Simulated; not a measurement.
Below: the site moment of EuAl4, space group I4/mmm.

Method: PBEsol with U = 6 eV on Eu f; plane-wave spin-polarised DFT, collinear, default PAW files, self-consistent single point. Run with cutoff 420 eV, 14×14×7 k-mesh, Fermi-Dirac occupations, smearing width 0.1 eV, search for lower states off, initial order antiferro q=(0,0,1/2) +-, supercell matrix ([1, 0, 0], [0, 1, 0], [0, 0, 2]), start orbitals atoms, PAW set soft 2, starting moments 7 -7 0 0 0 0 0 0 0 0 μB. The program's warnings: filled band counts differ across k points. Functional: PBEsol with U = 6 eV on Eu f. The state is antiferromagnetic and need not be the lowest. The cell is a computed entry of a database, at its computed volume; whether it is the phase that this substance takes at low temperature was not checked, so the results belong to this structure alone. The program's own search for lower states was off in the run that this rests on. The 4f shell is half filled, so it carries no orbital moment to first order.

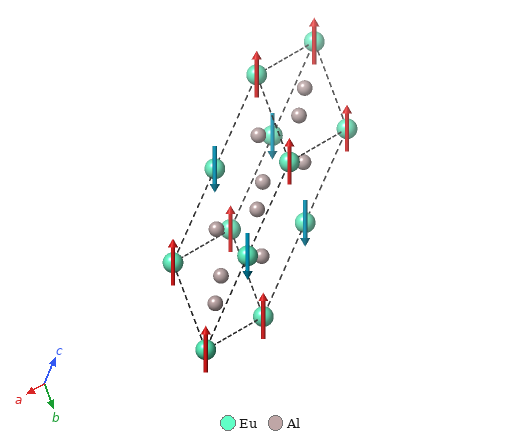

Site moment as arrows, the longest 6.93 μB. Up and down stand for the sign. Arrows give size and sign along the axis of quantisation, drawn up and down the page. The two directions have two colours. Some periodic images of atoms are drawn too.

Read off the main features.

Of the site moment by atom, the largest in size is 6.93 μB, on Eu1. By Hund's rule a half-filled 4f shell holds seven parallel spins, so Eu carries about 7 μB. Opposed moments of equal size cancel, so the cell has no net moment. Symmetry leaves 3 kinds of site among the 10 atoms, and equivalent atoms carry values of equal size.

Run time: 58 s on 4 threads of Arm Neoverse V1, shared host (SCF, PBEsol+U, spin-polarised, EuAl4, 10 atoms, k-mesh 14×14×7, cutoff 420 eV).

[Hosts, paths, dates, database ids (printed as entryN), source tags and the programs' standing remarks are cut or masked in the printed files.]

[Where a cell is said to come from a database of computed structures, the database is the Materials Project.]
